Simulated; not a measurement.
# ZrSeS: ab initio molecular dynamics, part 2 of 2

The task, for ZrSeS: follow short trajectories in a supercell.

DFT PBE+D3(BJ), scalar-relativistic, plane waves, PAW. The steps go on from the part before.

## Step 6: The trajectory in numbers

Step by step (energy changes from step 0; pressure with its kinetic part):

```
time (fs)  T (K)  potential (meV/atom)  pressure (GPa)
      0.0   2456                   0.0            -6.7
      6.0   2635                  13.2            -6.7
     12.0   2415                  40.0            -6.3
     18.0   2276                  80.5            -5.4
     24.0   2072                 134.3            -4.0
     30.0   1644                 191.7            -2.6
     36.0   1532                 236.4            -1.5
     42.0   1422                 260.4            -0.8
     48.0   1462                 261.1            -0.6
     54.0   1764                 250.5            -0.6
     60.0   1973                 243.8            -0.7
     66.0   1884                 244.9            -0.9
     72.0   1769                 252.2            -1.1
     78.0   1687                 265.5            -1.2
     84.0   1459                 286.1            -1.1
     90.0   1491                 306.4            -0.6
     96.0   1309                 317.8            -0.3
    102.0   1199                 315.9            -0.1
    108.0   1279                 304.7             0.0
    114.0   1394                 291.5            -0.2
    120.0   1397                 276.9            -0.5
    126.0   1689                 259.5            -0.7
    132.0   1932                 245.4            -0.8
    138.0   1991                 236.7            -0.9
    144.0   2324                 227.8            -0.6
    150.0   2508                 218.7            -0.4
    156.0   2403                 220.2            -0.1
    162.0   2274                 237.2             0.2
    168.0   2351                 254.3             0.5
    174.0   2242                 259.9             0.2
    180.0   2363                 251.6            -0.6
    186.0   2575                 241.9            -1.8
    192.0   2591                 243.4            -3.0
```

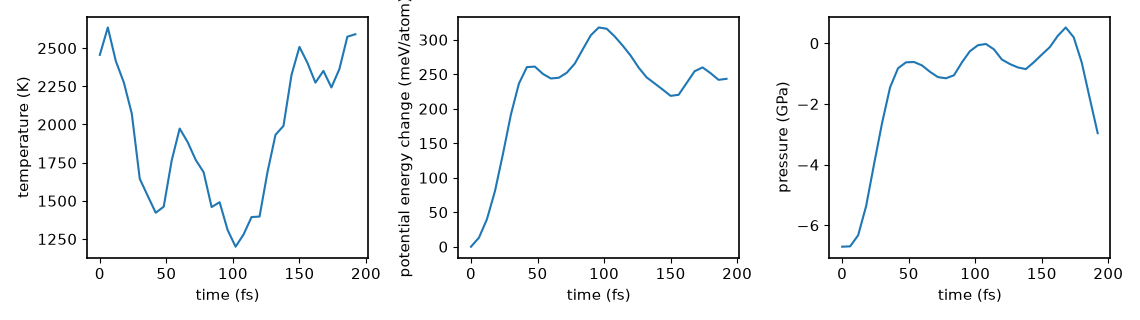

Traces against time.

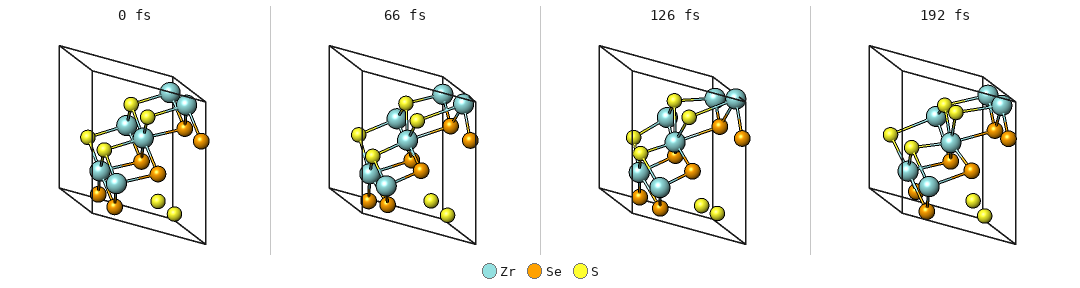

Four frames. Bonds are those of the first frame, kept until they stretch by 40 %. Each atom of the cell is drawn once.

Frames as positions (Å) and forces (eV/Å):

```xyz
18
Lattice="-1.936 3.352 -6.436 -3.871 -6.705 0.000 -5.807 3.352 6.436" Properties=species:S:1:pos:R:3:forces:R:3 pbc="T T T" time_fs=126.0 T_K=1689
Zr   -3.902   -2.467   -0.025    1.380    0.909    0.721
Zr   -5.547    0.513    0.164   -0.141    3.071    1.638
Zr   -8.360    4.782   -0.117    2.457    0.316    0.043
Zr   -1.737    1.359   -0.162   -0.046   -0.944    1.635
Zr   -8.060   -1.990    0.429   -1.046   -0.477    0.389
Zr   -9.561    1.197   -0.383   -0.393   -0.848    1.390
Se   -7.509    2.385   -1.161    0.488    0.469   -0.816
Se   -2.221   -1.256   -2.031    0.378    0.452    1.454
Se   -3.824    2.114   -1.212   -1.323    0.331   -0.801
Se   -9.874   -1.118   -1.554    0.584   -0.004    0.118
Se   -3.767   -4.435   -1.762   -0.658    0.006   -0.819
Se   -6.020   -1.444   -1.162   -0.208    0.519   -3.277
S    -5.804   -2.890    1.356   -0.329   -2.179    1.033
S    -7.946    0.266    1.557    0.730   -0.659   -0.958
S    -3.933    0.183   -5.005   -0.073   -0.475   -0.324
S    -3.630   -0.230    1.506    0.028    0.436   -0.927
S    -5.859    3.371    1.421   -0.230   -0.292    0.100
S    -5.541   -2.999   -5.144   -1.599   -0.632   -0.599
18
Lattice="-1.936 3.352 -6.436 -3.871 -6.705 0.000 -5.807 3.352 6.436" Properties=species:S:1:pos:R:3:forces:R:3 pbc="T T T" time_fs=192.0 T_K=2591
Zr   -3.826   -2.334    0.142   -1.681    0.145   -0.750
Zr   -5.485    1.028    0.027   -2.288   -1.415    0.503
Zr   -7.921    4.594   -0.185   -0.320   -0.817    0.481
Zr   -1.840    1.221   -0.136   -0.977    0.406    0.491
Zr   -8.283   -2.329    0.383    1.974   -0.668    0.149
Zr   -9.734    1.428   -0.351    0.941   -1.352   -0.309
Se   -7.526    2.418   -1.589   -1.145   -1.395   -0.023
Se   -1.752   -1.054   -1.848   -1.301   -0.033    0.373
Se   -4.226    2.249   -1.692    1.362    0.255    0.404
Se   -9.703   -1.166   -1.360   -0.144    0.519   -1.507
Se   -4.279   -4.221   -1.867    1.192   -0.498    0.760
Se   -5.897   -1.324   -1.625    0.517    0.549    1.440
S    -5.843   -3.777    1.857    0.063    0.212   -2.435
S    -7.966   -0.132    1.211    0.144    1.492    0.284
S    -3.902   -0.209   -5.098    0.062    0.488   -0.019
S    -4.151   -0.459    1.555    0.334    1.244   -0.095
S    -6.077    3.185    1.700    0.322   -0.117   -1.106
S    -6.186   -3.491   -5.270    0.943    0.985    1.357
```

Pair distribution functions g(r) over the second half, up to half the cell's height:

```
r (Å)  S-Zr  Se-Zr  S-Se  S-S
 2.05   0.0    0.0   0.0  0.0
 2.15   0.4    0.0   0.0  0.0
 2.25   1.4    0.0   0.0  0.0
 2.35   4.8    0.9   0.0  0.0
 2.45   4.5    3.1   0.0  0.0
 2.55   4.5    4.7   0.0  0.0
 2.65   3.3    5.0   0.0  0.0
 2.75   2.0    4.2   0.0  0.0
 2.85   1.4    3.0   0.0  0.0
 2.95   2.1    1.9   0.4  0.0
 3.05   1.3    1.9   0.4  0.0
 3.15   1.6    1.1   0.4  0.0
 3.25   0.9    0.5   0.7  0.6
 3.35   0.1    0.2   1.0  0.7
```

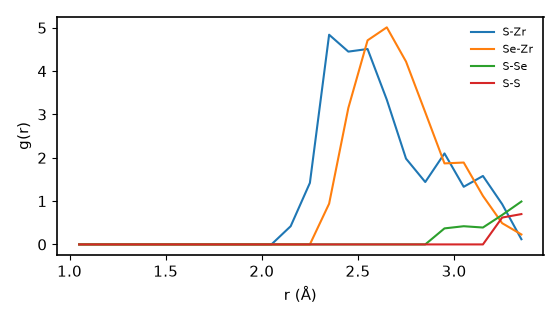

Pair distribution functions, second half of the run.

## Step 7: A check of the last frame with more k-points

Contents of input.yaml:

```yaml
crystal:
  lattice:
    - [-1.9355375181, 3.3524493213, -6.4360816325]
    - [-3.8710750362, -6.7048986426, 0.0]
    - [-5.8066125543, 3.3524493213, 6.4360816325]
  atoms:
    - { symbol: Zr, position: [0.1986570727, 0.5578426204, 0.2207222336] }
    - { symbol: Zr, position: [0.5206891264, 0.3694513553, 0.524810982] }
    - { symbol: Zr, position: [0.9295784154, 0.2300822186, 0.9008304263] }
    - { symbol: Zr, position: [0.2332850743, 0.0405348988, 0.2120810351] }
    - { symbol: Zr, position: [0.5577936187, 0.9348871604, 0.6172326491] }
    - { symbol: Zr, position: [0.945547115, 0.7052426661, 0.8910282924] }
    - { symbol: Se, position: [0.9328688246, 0.4488099771, 0.6860221695] }
    - { symbol: Se, position: [0.2898924811, 0.303488484, 0.0027241951] }
    - { symbol: Se, position: [0.6509139878, 0.1840643928, 0.3880728767] }
    - { symbol: Se, position: [0.9183345779, 0.9866535882, 0.7070705725] }
    - { symbol: Se, position: [0.3519839866, 0.8364685804, 0.0619515947] }
    - { symbol: Se, position: [0.6102310868, 0.6814470509, 0.3578211824] }
    - { symbol: S, position: [0.1229977436, 0.8306173203, 0.4114864845] }
    - { symbol: S, position: [0.5539003285, 0.6676817463, 0.7420689405] }
    - { symbol: S, position: [0.8536569864, 0.488788054, 0.0616019519] }
    - { symbol: S, position: [0.1735322008, 0.3628697915, 0.4151908296] }
    - { symbol: S, position: [0.5055611788, 0.1626019058, 0.7696468887] }
    - { symbol: S, position: [0.9049337708, 0.0162604104, 0.086188091] }
basis:
  ecutwfc: 420
kpoints:
  mp_grid: { grid: [4, 4, 4] }
hamiltonian:
  xc: pbe
  dispersion: d3bj
scf:
  occupations: { method: fermi_dirac, width: 0.2241 }
output:
  forces: true
  stress: true
  eigenvalues: true
  populations: true
```

The run is started by

```bash
$ dft run input.yaml --threads 4 --pin off --max-ram 5120MiB --backend cpu --events-out ev --progress --plain --runs-dir out
```

Log:

```text
Warning: RAYON_NUM_THREADS=4 ignored (pool sized by the plan → 4); use --threads N
band count auto-derived: 131 (N_el = 204.0; filled up to band 102; 123 by the electrons, moments and atoms)
Engine: dft, x86_64-unknown-linux-gnu
Pseudopotentials: kind: paw
Pseudopotential: Zr, paw, valence charge 12, recommended cutoff 420 eV (normal), Zr.paw
Pseudopotential: Se, paw, valence charge 16, recommended cutoff 420 eV (normal), Se.paw
Pseudopotential: S, paw, valence charge 6, recommended cutoff 420 eV (normal), S.paw
Functional definition: PBE
  parameter kappa = 0.804
  parameter beta = 0.06672455060314922
  exchange = pbe_x(kappa = kappa, mu = beta*pi^2/3)
  correlation = pbe_c(beta = beta)
Crystal: 18 atoms, lattice volume = 501.149 Å³
Basis set: ecut = 420 eV, 9833 PW (Γ), exchange–correlation on 108×108×128 points (8 copies of the dense FFT grid, shifted against one another)
Bands: 131, of which v1, the nominal top of the filled ones, is band 102 counted from 1 (101 counted from 0)
Symmetry: 1 space group operations
Space group: P1 (ITA 1), of the structure as read, at distance tolerance 7.9e-5 Å
k-points: 36 of 64 (time reversal used)
Non-local potential: Zr, projectors of the file, l = 0: 3, l = 1: 2, l = 2: 2, l = 3: 2
Non-local potential: Se, projectors of the file, l = 0: 2, l = 1: 2, l = 2: 3, l = 3: 1
Non-local potential: S, projectors of the file, l = 0: 2, l = 1: 2, l = 2: 2
PAW form: soft (Blöchl's): semilocal exchange-correlation on the pseudo side does not see the compensation charge
PAW one-centre angular grid: Zr, 590 points (default); XC on 64 Gauss nodes
PAW one-centre angular grid: Se, 590 points (default); XC on 64 Gauss nodes
PAW one-centre angular grid: S, 110 points (default); XC on 64 Gauss nodes
Initial density: superposition of atomic densities (neutral atoms: chi_scale 0, normalization atom), corrected by the library's trained network
Initial wavefunctions: pseudopotential atomic-orbital guess
Functional: x = pbe(κ = 0.804, μ = 0.2195149727645171), c = pbe(β = 0.06672455060314922)
SCF iter   1: F=—  HF=-63356.774930 eV  |F-HF|=—  |Δ(HF+E_count)|=         —  Δρ=3.04e-3  dr2=1.07e-1  ethr=1.77e-3  ⟨swp⟩=5.3  Hψ=18079  notcnv=0
preconditioner: auto → LDOS  [insulator: Δε(μ)=0.962 eV  Ē_g=7.451 eV  σ=0.224 eV  W_gap=0.79  n_scr=114 (ndim 8)  ℏωp=16.3 eV  f_vac=0.096  D(μ)=2.47/eV (n_scr^D=6)  ε∞_Penn≈5.8  β→1.0]
SCF iter   2: F=—  HF=-63356.784190 eV  |F-HF|=—  |Δ(HF+E_count)|=   9.26e-3  Δρ=2.62e-3  dr2=1.31e-1  ethr=5.27e-5  ⟨swp⟩=2.0  Hψ=6939  notcnv=0
SCF iter   3: F=—  HF=-63356.764578 eV  |F-HF|=—  |Δ(HF+E_count)|=   1.96e-2  Δρ=1.10e-3  dr2=2.99e-2  ethr=5.27e-5  ⟨swp⟩=2.0  Hψ=6257  notcnv=0
SCF iter   4: F=—  HF=-63356.760146 eV  |F-HF|=—  |Δ(HF+E_count)|=   4.43e-3  Δρ=2.64e-4  dr2=1.05e-3  ethr=1.47e-5  ⟨swp⟩=2.0  Hψ=5867  notcnv=0
SCF iter   5: F=—  HF=-63356.759918 eV  |F-HF|=—  |Δ(HF+E_count)|=   2.28e-4  Δρ=6.97e-5  dr2=3.70e-5  ethr=5.15e-7  ⟨swp⟩=2.0  Hψ=6189  notcnv=0
SCF iter   6: F=—  HF=-63356.759680 eV  |F-HF|=—  |Δ(HF+E_count)|=   2.38e-4  Δρ=2.69e-5  dr2=6.83e-6  ethr=1.81e-8  ⟨swp⟩=2.0  Hψ=8356  notcnv=0
SCF iter   7: F=—  HF=-63356.759681 eV  |F-HF|=—  |Δ(HF+E_count)|=   1.25e-6  Δρ=9.55e-6  dr2=7.10e-7  ethr=3.35e-9  ⟨swp⟩=2.0  Hψ=6012  notcnv=0
```

It took 29 s on 4 threads of an x86-64 CPU, shared host.

The run hit its time limit, so its numbers aren't used.

## Step 8: Summary of results

The summary covers parts 1 to 2.

```
                                                 quantity                        value
               mean temperature, second half (2600 K run)         1989 K, spread 489 K
                  mean pressure, second half (2600 K run)                     -0.5 GPa
mean potential energy above the perfect cell (2600 K run)                 337 meV/atom
       mean square move, first to last frame (2600 K run)  S 0.15, Se 0.12, Zr 0.17 Å²
```

Over the second half of the 2600 K run the temperature averages 1989 K, with a standard deviation of 489 K. Among the stored frames no atom gets farther than 0.8 Å from its first place (drift of the whole removed), against a shortest distance of 2.65 Å, so within this short run the atoms stay near their sites. The time step is on the long side for these atoms. Runs this short are not equilibrated, so the means are rough.
